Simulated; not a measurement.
**Geometry relaxation, with input and output: GaN (part 1 of 3)**

- system: GaN (slab, 8 atoms in the cell)
- method: DFT PBEsol, scalar-relativistic, plane waves, PAW, no spin polarisation

The structure derives from an entry of the Crystallography Open Database. The input holds or restrains some coordinates. Forces given for the steps count only the free coordinates.

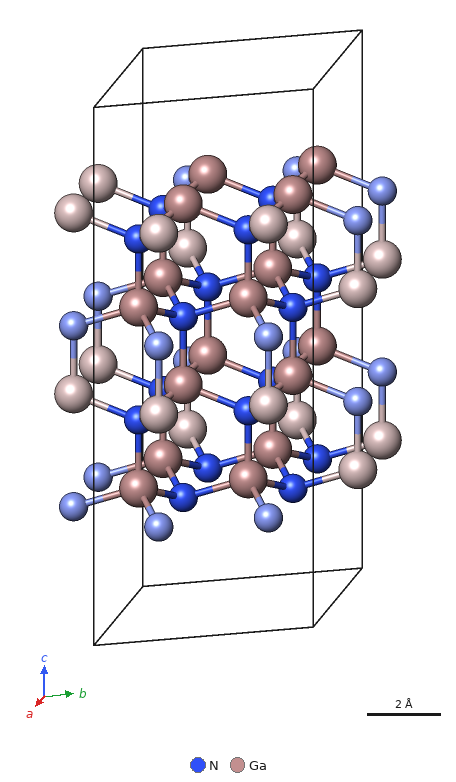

Figure 1. The structure as given in the input (ball-and-stick view of the 2 × 2 repeat of the cell, with the vacuum cut short, seen slightly off an axis; neighbours outside the cell are drawn fainter). An atom can appear more than once, as a periodic image.

## Input file
```yaml
crystal:
  lattice:
    - [3.1825784872, 0.0, 0.0]
    - [-1.5912892436, 2.7561938194, 0.0]
    - [0.0, 0.0, 22.417959583]
  atoms:
    - { symbol: "N", position: [0.3333333333, 0.6666666667, 0.3122496485] }
    - { symbol: Ga, position: [0.6666666667, 0.3333333333, 0.3407901792] }
    - { symbol: "N", position: [0.6666666667, 0.3333333333, 0.4279030393] }
    - { symbol: Ga, position: [0.3333333333, 0.6666666667, 0.45644357] }
    - { symbol: "N", position: [0.3333333333, 0.6666666667, 0.54355643] }
    - { symbol: Ga, position: [0.6666666667, 0.3333333333, 0.5720969607] }
    - { symbol: "N", position: [0.6666666667, 0.3333333333, 0.6592098208] }
    - { symbol: Ga, position: [0.3333333333, 0.6666666667, 0.6877503515] }
basis:
  ecutwfc: 420
kpoints:
  mp_grid: { grid: [9, 9, 1] }
hamiltonian:
  xc: pbesol
scf:
  occupations: { method: gaussian, width: 0.05 }
output:
  forces: true
  eigenvalues: true
relax:
  adjacent_minimum: "off"
  f_tol: 0.03
  max_steps: 50
  constraints: [{ sites: [0, 1, 2, 3] }]
efield:
  axis: 3
  dipole_correction: true
  ramp_width: 0.04
```

Machine: 2 threads of Intel Xeon (Granite Rapids), 32 GiB of memory available, shared host.

Launch command:
```bash
dft run input.yaml --threads 2 --pin off --max-ram 6144MiB --backend cpu --events-out ev --progress --plain --runs-dir out
```

## What the program printed
```
Engine: dft, x86_64-unknown-linux-gnu
Pseudopotentials: kind: paw
Pseudopotential: N, paw, valence charge 5, recommended cutoff 420 eV (normal), N.paw
Pseudopotential: Ga, paw, valence charge 13, recommended cutoff 420 eV (normal), Ga.paw
Functional definition: PBEsol
  exchange = pbesol_x
  correlation = pbesol_c
Crystal: 8 atoms, lattice volume = 196.646 Å³
Basis set: ecut = 420 eV, 3867 PW (Γ), exchange–correlation on 48×48×300 points (8 copies of the dense FFT grid, shifted against one another)
Bands: 44, of which v1, the nominal top of the filled ones, is band 36 counted from 1 (35 counted from 0)
Symmetry: 6 space group operations
Space group: P3m1 (ITA 156), of the structure as read, at distance tolerance 5.8e-5 Å
k-points: 12 of 81 (time reversal used)
Non-local potential: N, projectors of the file, l = 0: 2, l = 1: 2, l = 2: 1
Non-local potential: Ga, projectors of the file, l = 0: 2, l = 1: 2, l = 2: 3, l = 3: 1
PAW form: soft (Blöchl's): semilocal exchange-correlation on the pseudo side does not see the compensation charge
PAW frozen core: N, regenerated for the run's functional, and the local potential with it (the file was generated under x = pbe(κ = 0.804, μ = 0.2195149727645171), c = pbe(β = 0.06672455060314922))
PAW frozen core: Ga, regenerated for the run's functional, and the local potential with it (the file was generated under x = pbe(κ = 0.804, μ = 0.2195149727645171), c = pbe(β = 0.06672455060314922))
PAW one-centre angular grid: N, 110 points (default); XC on 64 Gauss nodes
PAW one-centre angular grid: Ga, 590 points (default); XC on 64 Gauss nodes
Initial density: superposition of atomic densities (neutral atoms: chi_scale 0, normalization atom), corrected by the library's trained network
Initial wavefunctions: pseudopotential atomic-orbital guess
Functional: x = pbesol(κ = 0.804, μ = 0.12345679012345678), c = pbesol(β = 0.046)
SCF iter   1: F=—  HF=-16487.792693 eV  |F-HF|=—  |Δ(HF+E_count)|=         —  Δρ=8.44e-3  dr2=2.11e-1  ethr=1.77e-3  p=0.172 e·Å  D=1.58e-1 V/Å  ΔV_dip=-3.55 eV  dr2_dipole=4.61e-2  V_vac-E_F(+/−)=3.85/7.39 eV  ⟨swp⟩=7.0  Hψ=2346  notcnv=0  defer=9
efield: sawtooth ramp at fractional position 0.9800 (placed from the atoms, in the widest stretch of the axis that holds none; the zero of the levels goes with the place), width 0.0400; the density the first Hamiltonian is built on has a dipole p = 0.172 e·Å; the dipole correction subtracts the counter field D = 1.58e-1 V/Å, which shifts the + side's vacuum level by -3.55 eV against the − side's; the planar-averaged density in the ramp window peaks in size at 6.3e-5 e/Å³
preconditioner: auto → LDOS  [metal: Δε(μ)=0.020 eV  Ē_g=15.480 eV  σ=0.050 eV  W_gap=0.22  n_scr=34 (ndim 8)  ℏωp=22.5 eV  f_vac=0.489  D(μ)=11.09/eV (n_scr^D=112)  β→1.0]
SCF iter   2: F=—  HF=-16487.771471 eV  |F-HF|=—  |Δ(HF+E_count)|=   2.12e-2  Δρ=5.30e-3  dr2=2.25e-1  ethr=2.94e-4  p=0.167 e·Å  D=1.54e-1 V/Å  ΔV_dip=-3.45 eV  dr2_dipole=1.35e-1  V_vac-E_F(+/−)=4.09/7.54 eV  ⟨swp⟩=2.9  Hψ=1128  notcnv=0  defer=32
SCF iter   3: F=—  HF=-16487.762311 eV  |F-HF|=—  |Δ(HF+E_count)|=   9.16e-3  Δρ=3.06e-3  dr2=2.51e-2  ethr=2.94e-4  p=0.167 e·Å  D=1.54e-1 V/Å  ΔV_dip=-3.45 eV  dr2_dipole=2.44e-3  V_vac-E_F(+/−)=4.10/7.55 eV  ⟨swp⟩=2.9  Hψ=850  notcnv=0  defer=32
SCF iter   4: F=—  HF=-16487.762836 eV  |F-HF|=—  |Δ(HF+E_count)|=   5.25e-4  Δρ=2.48e-3  dr2=2.02e-2  ethr=3.49e-5  p=0.165 e·Å  D=1.52e-1 V/Å  ΔV_dip=-3.41 eV  dr2_dipole=2.81e-3  V_vac-E_F(+/−)=4.18/7.59 eV  ⟨swp⟩=2.0  Hψ=806  notcnv=0  defer=32
SCF iter   5: F=—  HF=-16487.761238 eV  |F-HF|=—  |Δ(HF+E_count)|=   1.60e-3  Δρ=1.91e-3  dr2=1.25e-2  ethr=2.80e-5  p=0.165 e·Å  D=1.52e-1 V/Å  ΔV_dip=-3.40 eV  dr2_dipole=2.68e-3  V_vac-E_F(+/−)=4.21/7.61 eV  ⟨swp⟩=2.0  Hψ=837  notcnv=0  defer=32
SCF iter   6: F=—  HF=-16487.760715 eV  |F-HF|=—  |Δ(HF+E_count)|=   5.23e-4  Δρ=1.03e-3  dr2=3.83e-3  ethr=1.73e-5  p=0.165 e·Å  D=1.51e-1 V/Å  ΔV_dip=-3.39 eV  dr2_dipole=3.61e-10  V_vac-E_F(+/−)=4.26/7.65 eV  ⟨swp⟩=2.2  Hψ=865  notcnv=0  defer=32
SCF iter   7: F=—  HF=-16487.760722 eV  |F-HF|=—  |Δ(HF+E_count)|=   7.44e-6  Δρ=7.83e-4  dr2=2.74e-3  ethr=5.32e-6  p=0.166 e·Å  D=1.52e-1 V/Å  ΔV_dip=-3.41 eV  dr2_dipole=7.69e-4  V_vac-E_F(+/−)=4.23/7.65 eV  ⟨swp⟩=2.0  Hψ=658  notcnv=0  defer=32
SCF iter   8: F=—  HF=-16487.760668 eV  |F-HF|=—  |Δ(HF+E_count)|=   5.38e-5  Δρ=4.82e-4  dr2=1.64e-3  ethr=3.80e-6  p=0.166 e·Å  D=1.53e-1 V/Å  ΔV_dip=-3.43 eV  dr2_dipole=9.09e-4  V_vac-E_F(+/−)=4.22/7.64 eV  ⟨swp⟩=1.9  Hψ=531  notcnv=0  defer=32
SCF iter   9: F=—  HF=-16487.760670 eV  |F-HF|=—  |Δ(HF+E_count)|=   2.17e-6  Δρ=2.30e-4  dr2=3.79e-4  ethr=2.28e-6  p=0.166 e·Å  D=1.53e-1 V/Å  ΔV_dip=-3.43 eV  dr2_dipole=7.85e-5  V_vac-E_F(+/−)=4.20/7.63 eV  ⟨swp⟩=2.1  Hψ=724  notcnv=0  defer=32
SCF iter  10: F=—  HF=-16487.760639 eV  |F-HF|=—  |Δ(HF+E_count)|=   3.15e-5  Δρ=1.26e-4  dr2=8.86e-5  ethr=5.26e-7  p=0.166 e·Å  D=1.53e-1 V/Å  ΔV_dip=-3.43 eV  dr2_dipole=1.01e-8  V_vac-E_F(+/−)=4.20/7.63 eV  ⟨swp⟩=2.2  Hψ=889  notcnv=0  defer=32
SCF iter  11: F=—  HF=-16487.760635 eV  |F-HF|=—  |Δ(HF+E_count)|=   4.29e-6  Δρ=7.35e-5  dr2=3.13e-5  ethr=1.23e-7  p=0.166 e·Å  D=1.53e-1 V/Å  ΔV_dip=-3.42 eV  dr2_dipole=2.42e-7  V_vac-E_F(+/−)=4.20/7.62 eV  ⟨swp⟩=2.1  Hψ=576  notcnv=0  defer=32
SCF iter  12: F=-16487.760628 eV  HF=-16487.760634 eV  |F-HF|=5.99e-6  |Δ(HF+E_count)|=   2.07e-7  Δρ=4.80e-5  dr2=9.20e-6  ethr=3.12e-8  p=0.166 e·Å  D=1.52e-1 V/Å  ΔV_dip=-3.42 eV  dr2_dipole=9.62e-8  V_vac-E_F(+/−)=4.20/7.62 eV  ⟨swp⟩=15.8  Hψ=2721  notcnv=0
SCF 1 converged in 12 iterations: F = -16487.760628 eV  dr2 = 9.20e-6
  greatest PAW one-centre occupation: 0.995 electrons in one spin orbital (limit 2), on the Ga atom at site 3 (counted from 0), in its partial waves of l = 2
relax step   1: F+E_penalty+E_count = -16487.76062849 eV  Δ(F+E_penalty+E_count) = +0.000e0 eV  max|allowed force component| = 1.065e0 eV/Å  Δτ_max = 0.0000 Å  (12 SCF iters, dr2 threshold 2.25e-5 eV, accepted)
Initial density: handed on by an earlier stage of this run
Initial wavefunctions: those handed on with the density
iter 1 solved again at ethr=3.92e-4 eV; its pass at ethr=3.10e-3 eV (dr2=2.82e-1 eV) is discarded
SCF iter   1: F=—  HF=-16487.793808 eV  |F-HF|=—  |Δ(HF+E_count)|=         —  Δρ=3.79e-3  dr2=2.81e-1  ethr=3.92e-4  p=0.166 e·Å  D=1.52e-1 V/Å  ΔV_dip=-3.42 eV  dr2_dipole=2.12e-1  V_vac-E_F(+/−)=4.20/7.61 eV  ⟨swp⟩=1.1  Hψ=1404  notcnv=0  defer=29
efield: sawtooth ramp at fractional position 0.9800 (handed on by an earlier solve), width 0.0400; the density the first Hamiltonian is built on has a dipole p = 0.166 e·Å; the dipole correction subtracts the counter field D = 1.52e-1 V/Å, which shifts the + side's vacuum level by -3.42 eV against the − side's; the planar-averaged density in the ramp window peaks in size at 1.4e-5 e/Å³
preconditioner: auto → LDOS  [metal: Δε(μ)=0.015 eV  Ē_g=15.509 eV  σ=0.050 eV  W_gap=0.17  n_scr=34 (ndim 8)  ℏωp=22.5 eV  f_vac=0.488  D(μ)=9.35/eV (n_scr^D=98)  β→1.0]
SCF iter   2: F=—  HF=-16487.790610 eV  |F-HF|=—  |Δ(HF+E_count)|=   3.20e-3  Δρ=2.41e-3  dr2=1.22e-1  ethr=3.91e-4  p=0.170 e·Å  D=1.56e-1 V/Å  ΔV_dip=-3.50 eV  dr2_dipole=9.07e-2  V_vac-E_F(+/−)=4.13/7.63 eV  ⟨swp⟩=1.8  Hψ=524  notcnv=0  defer=29
SCF iter   3: F=—  HF=-16487.790513 eV  |F-HF|=—  |Δ(HF+E_count)|=   9.66e-5  Δρ=7.83e-4  dr2=9.92e-3  ethr=1.70e-4  p=0.168 e·Å  D=1.55e-1 V/Å  ΔV_dip=-3.47 eV  dr2_dipole=6.78e-3  V_vac-E_F(+/−)=4.15/7.62 eV  ⟨swp⟩=1.8  Hψ=525  notcnv=0  defer=29
SCF iter   4: F=—  HF=-16487.790396 eV  |F-HF|=—  |Δ(HF+E_count)|=   1.17e-4  Δρ=3.64e-4  dr2=1.14e-3  ethr=1.38e-5  p=0.169 e·Å  D=1.55e-1 V/Å  ΔV_dip=-3.48 eV  dr2_dipole=2.29e-4  V_vac-E_F(+/−)=4.15/7.63 eV  ⟨swp⟩=1.1  Hψ=517  notcnv=0  defer=29
SCF iter   5: F=—  HF=-16487.790352 eV  |F-HF|=—  |Δ(HF+E_count)|=   4.43e-5  Δρ=2.20e-4  dr2=5.62e-4  ethr=1.59e-6  p=0.169 e·Å  D=1.56e-1 V/Å  ΔV_dip=-3.49 eV  dr2_dipole=7.83e-5  V_vac-E_F(+/−)=4.14/7.63 eV  ⟨swp⟩=2.0  Hψ=767  notcnv=0  defer=29
SCF iter   6: F=—  HF=-16487.790327 eV  |F-HF|=—  |Δ(HF+E_count)|=   2.49e-5  Δρ=2.14e-4  dr2=3.09e-4  ethr=7.80e-7  p=0.169 e·Å  D=1.56e-1 V/Å  ΔV_dip=-3.49 eV  dr2_dipole=8.81e-5  V_vac-E_F(+/−)=4.15/7.63 eV  ⟨swp⟩=1.2  Hψ=555  notcnv=0  defer=29
SCF iter   7: F=—  HF=-16487.790314 eV  |F-HF|=—  |Δ(HF+E_count)|=   1.29e-5  Δρ=1.29e-4  dr2=7.83e-5  ethr=4.29e-7  p=0.169 e·Å  D=1.56e-1 V/Å  ΔV_dip=-3.49 eV  dr2_dipole=6.34e-6  V_vac-E_F(+/−)=4.15/7.64 eV  ⟨swp⟩=1.3  Hψ=505  notcnv=0  defer=29
SCF iter   8: F=-16487.790239 eV  HF=-16487.790317 eV  |F-HF|=7.77e-5  |Δ(HF+E_count)|=   2.52e-6  Δρ=8.65e-5  dr2=5.12e-5  ethr=9.85e-8  p=0.169 e·Å  D=1.56e-1 V/Å  ΔV_dip=-3.49 eV  dr2_dipole=3.31e-5  V_vac-E_F(+/−)=4.15/7.64 eV  ⟨swp⟩=13.1  Hψ=2492  notcnv=0
SCF 2 converged in 8 iterations: F = -16487.790239 eV  dr2 = 5.12e-5
relax step   2: F+E_penalty+E_count = -16487.79023918 eV  Δ(F+E_penalty+E_count) = -2.961e-2 eV  max|allowed force component| = 6.534e-1 eV/Å  Δτ_max = 0.0156 Å  (8 SCF iters, dr2 threshold 7.09e-5 eV, accepted)
iter 1 solved again at ethr=1.75e-3 eV; its pass at ethr=3.10e-3 eV (dr2=1.26e0 eV) is discarded
SCF iter   1: F=—  HF=-16487.853682 eV  |F-HF|=—  |Δ(HF+E_count)|=         —  Δρ=8.67e-3  dr2=1.24e0  ethr=1.75e-3  p=0.169 e·Å  D=1.56e-1 V/Å  ΔV_dip=-3.49 eV  dr2_dipole=8.80e-1  V_vac-E_F(+/−)=4.13/7.62 eV  ⟨swp⟩=1.0  Hψ=1525  notcnv=0  defer=31
efield: sawtooth ramp at fractional position 0.9800 (handed on by an earlier solve), width 0.0400; the density the first Hamiltonian is built on has a dipole p = 0.169 e·Å; the dipole correction subtracts the counter field D = 1.56e-1 V/Å, which shifts the + side's vacuum level by -3.49 eV against the − side's; the planar-averaged density in the ramp window peaks in size at 1.4e-5 e/Å³
preconditioner: auto → LDOS  [insulator: Δε(μ)=0.207 eV  Ē_g=15.515 eV  σ=0.050 eV  W_gap=0.55  n_scr=34 (ndim 8)  ℏωp=22.5 eV  f_vac=0.488  D(μ)=9.26/eV (n_scr^D=98)  ε∞_Penn≈3.1  β→1.0]
SCF iter   2: F=—  HF=-16487.830379 eV  |F-HF|=—  |Δ(HF+E_count)|=   2.33e-2  Δρ=4.81e-3  dr2=4.01e-1  ethr=1.72e-3  p=0.173 e·Å  D=1.59e-1 V/Å  ΔV_dip=-3.57 eV  dr2_dipole=2.97e-1  V_vac-E_F(+/−)=4.07/7.64 eV  ⟨swp⟩=2.0  Hψ=539  notcnv=0  defer=31
SCF iter   3: F=—  HF=-16487.830176 eV  |F-HF|=—  |Δ(HF+E_count)|=   2.03e-4  Δρ=3.41e-3  dr2=3.35e-2  ethr=5.58e-4  p=0.178 e·Å  D=1.63e-1 V/Å  ΔV_dip=-3.66 eV  dr2_dipole=6.78e-4  V_vac-E_F(+/−)=3.99/7.65 eV  ⟨swp⟩=2.0  Hψ=593  notcnv=0  defer=32
SCF iter   4: F=—  HF=-16487.823287 eV  |F-HF|=—  |Δ(HF+E_count)|=   6.89e-3  Δρ=1.70e-3  dr2=3.79e-2  ethr=4.65e-5  p=0.178 e·Å  D=1.64e-1 V/Å  ΔV_dip=-3.67 eV  dr2_dipole=2.44e-2  V_vac-E_F(+/−)=3.99/7.66 eV  ⟨swp⟩=2.2  Hψ=1010  notcnv=0  defer=33
SCF iter   5: F=—  HF=-16487.823246 eV  |F-HF|=—  |Δ(HF+E_count)|=   4.10e-5  Δρ=9.33e-4  dr2=2.74e-2  ethr=4.65e-5  p=0.180 e·Å  D=1.66e-1 V/Å  ΔV_dip=-3.72 eV  dr2_dipole=1.75e-2  V_vac-E_F(+/−)=3.96/7.67 eV  ⟨swp⟩=1.7  Hψ=541  notcnv=0  defer=33
SCF iter   6: F=—  HF=-16487.822854 eV  |F-HF|=—  |Δ(HF+E_count)|=   3.92e-4  Δρ=6.56e-4  dr2=3.29e-3  ethr=3.81e-5  p=0.180 e·Å  D=1.66e-1 V/Å  ΔV_dip=-3.71 eV  dr2_dipole=3.84e-5  V_vac-E_F(+/−)=3.96/7.67 eV  ⟨swp⟩=1.2  Hψ=566  notcnv=0  defer=31
SCF iter   7: F=—  HF=-16487.822461 eV  |F-HF|=—  |Δ(HF+E_count)|=   3.94e-4  Δρ=4.52e-4  dr2=4.76e-3  ethr=4.57e-6  p=0.181 e·Å  D=1.66e-1 V/Å  ΔV_dip=-3.73 eV  dr2_dipole=2.62e-3  V_vac-E_F(+/−)=3.95/7.68 eV  ⟨swp⟩=1.9  Hψ=756  notcnv=0  defer=31
SCF iter   8: F=—  HF=-16487.822391 eV  |F-HF|=—  |Δ(HF+E_count)|=   6.92e-5  Δρ=2.73e-4  dr2=1.94e-3  ethr=4.57e-6  p=0.181 e·Å  D=1.66e-1 V/Å  ΔV_dip=-3.73 eV  dr2_dipole=1.15e-3  V_vac-E_F(+/−)=3.95/7.68 eV  ⟨swp⟩=1.5  Hψ=535  notcnv=0  defer=31
SCF iter   9: F=—  HF=-16487.822370 eV  |F-HF|=—  |Δ(HF+E_count)|=   2.18e-5  Δρ=1.67e-4  dr2=7.91e-5  ethr=2.69e-6  p=0.181 e·Å  D=1.66e-1 V/Å  ΔV_dip=-3.73 eV  dr2_dipole=3.43e-6  V_vac-E_F(+/−)=3.96/7.69 eV  ⟨swp⟩=1.7  Hψ=513  notcnv=0  defer=31
SCF iter  10: F=-16487.822376 eV  HF=-16487.822382 eV  |F-HF|=6.68e-6  |Δ(HF+E_count)|=   1.26e-5  Δρ=8.71e-5  dr2=1.84e-5  ethr=3.71e-8  p=0.181 e·Å  D=1.66e-1 V/Å  ΔV_dip=-3.73 eV  dr2_dipole=5.65e-7  V_vac-E_F(+/−)=3.96/7.69 eV  ⟨swp⟩=16.1  Hψ=2920  notcnv=0
SCF 3 converged in 10 iterations: F = -16487.822376 eV  dr2 = 1.84e-5
  greatest PAW one-centre occupation: 0.996 electrons in one spin orbital (limit 2), on the Ga atom at site 3 (counted from 0), in its partial waves of l = 2
relax step   3: F+E_penalty+E_count = -16487.82237562 eV  Δ(F+E_penalty+E_count) = -3.214e-2 eV  max|allowed force component| = 1.381e-1 eV/Å  Δτ_max = 0.0649 Å  (10 SCF iters, dr2 threshold 2.67e-5 eV, accepted)
```

Time and hardware: the PBEsol relaxation behind this (8 atoms in its input) took 16 s of wall time on 2 threads of Intel Xeon 6975P-C (Granite Rapids). The machine was shared with other jobs. The program was a development build.
